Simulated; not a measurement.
# Relaxation around a Mo vacancy in Na₂MoO₄

A Mo vacancy in Na₂MoO₄, a crystal with space group Fd3̄m: charge state −1, in a supercell of 55 atoms whose total spin moment was set to 1 μB. The atoms were relaxed with PBEsol.

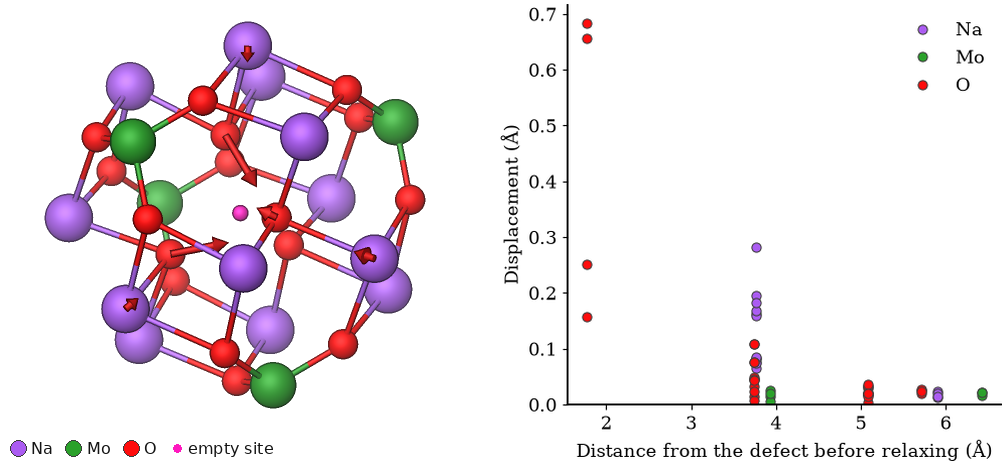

Left: the surroundings of the defect before relaxing, with arrows 2 times as long as the displacements. Right: how far each atom moves.

The nearest neighbours of the empty site are four O. Their distance from it shrinks from 1.77 to 1.45 Å on average. They don't all do so alike: afterwards they lie between 1.16 and 1.73 Å away. The largest displacement is 0.68 Å; beyond 4.5 Å, half the shortest distance between a defect and its periodic image, no atom moves by more than 0.04 Å.

The run (relaxation of atoms, PBEsol, spin-polarised, Na16Mo7O32, 55 atoms, charge -1, k-mesh 1×1×1, cutoff 420 eV) took 2.8 min on 4 threads of Arm Neoverse V1, shared host.
